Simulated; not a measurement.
## Run report: C$_{2}$H$_{4}$Na (charge −1), single-point calculation

C$_{2}$H$_{4}$Na, charge −1, computed with RKS wB97M-V/def2-TZVPPD.

The geometry comes from this level: PBE0-D4/def2-TZVPD.

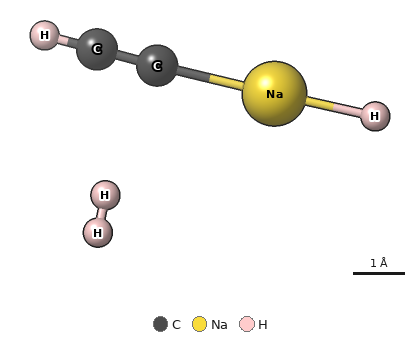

Figure 1. The input geometry (ball-and-stick view, seen on its broad side). Sticks mark near contacts. Bond lengths as drawn: C–C 1.23 Å, C–H 1.07 Å, C–Na 2.38 Å, H–H 0.75 Å and H–Na 2.04 Å.

**Input**
```yaml
crystal:
  periodic: [false, false, false]
  atoms:
    - {symbol: C, position_ang: [0.601324, -0.359668, 0.407906]}
    - {symbol: C, position_ang: [0.886133, -1.442094, -0.100592]}
    - {symbol: Na, position_ang: [0.098177, 1.725087, 1.435299]}
    - {symbol: H, position_ang: [-1.318643, -0.283783, -1.569922]}
    - {symbol: H, position_ang: [-1.876643, -0.143700, -2.056386]}
    - {symbol: H, position_ang: [-0.311625, 3.508660, 2.336194]}
    - {symbol: H, position_ang: [1.130968, -2.382367, -0.545001]}
basis:
  gaussian: {orbitals: "def2-TZVPPD.json"}
total_charge: -1
hamiltonian: {xc: {name: wB97M-V}}
```

Launched with:
```bash
dft run in.yaml --threads 2 --pin off --events-out ev --progress --plain --max-ram 4352MiB
```

**What the program printed**
```
Functional definition: wB97M-V
  name "wB97M-V"
  cite "Mardirossian & Head-Gordon, J. Chem. Phys. 144, 214110 (2016) doi:10.1063/1.4952647"
  cite "Becke, J. Chem. Phys. 107, 8554 (1997) doi:10.1063/1.475007"
  cite "Vydrov & Van Voorhis, J. Chem. Phys. 133, 244103 (2010) doi:10.1063/1.3521275"
  # Of w^i u^j: cxij and so on, Table III.
  parameter omega = 0.3/bohr
  parameter cx = 0.15
  parameter cx01 = 1.007
  parameter cx10 = 0.259
  parameter css00 = 0.443
  parameter css04 = -1.437
  parameter css10 = -4.535
  parameter css20 = -3.390
  parameter css43 = 4.278
  parameter cos00 = 1.000
  parameter cos10 = 1.358
  parameter cos20 = 2.924
  parameter cos21 = -8.812
  parameter cos60 = -1.390
  parameter cos61 = 9.142
  parameter b = 6.0
  parameter c = 0.01
  gx(w, u) = 1 - cx + cx01*u + cx10*w
  gss(w, u) = css00 + css04*u^4 + css10*w + css20*w^2 + css43*w^4*u^3
  gos(w, u) = cos00 + cos10*w + (cos20 + cos21*u)*w^2 + (cos60 + cos61*u)*w^6
  exchange = spin_sum(e_x_unif_sr(omega)*gx(b97_w, b97_u_x)) + cx*exact_x_sr(omega) + exact_x_lr(omega)
  correlation = spin_sum(e_c_pw_mod_same_spin*gss(b97_w, b97_u_same))
      + integral(e_c_pw_mod_opposite_spin*gos(b97_w_opposite, b97_u_opposite)) + vv10(b, c)
902 factors; their error is unknown
337 factors; integrals over basis functions are off by at most 3.9e-5 eV
mean field evaluation 1: about -6550.6297 eV, gradient 2.1e1 eV
mean field evaluation 2: about -6551.3606 eV, gradient 1.7e1 eV
mean field evaluation 4: about -6552.0406 eV, gradient 1.4e0 eV
mean field evaluation 8: about -6552.0556 eV, gradient 3.4e-1 eV
mean field evaluation 16: about -6552.0557 eV, gradient 2.6e-5 eV
mean field -6552.05569408 eV, -240.7836056145 hartree, gradient 2.6e-5 eV, S^2 0.000000; 0 other end points of the search recorded, 0 dependent functions left out
reference -6552.05578002 eV, -240.7836087730 hartree; 14, 14 occupied and 163, 163 virtual orbitals, 902 factors
Total energy: -6552.05578002 eV, -240.7836087730 hartree
```

**Key numbers**

- outcome: converged
- total energy: −6552.0558 eV
- SCF solution under orbital rotations: stable
- hardware: 2 threads of Arm Neoverse V2, 95 GiB of memory available, shared host
- wall time: 9 s (CPU time 17 s)
- peak memory: 0.43 GiB
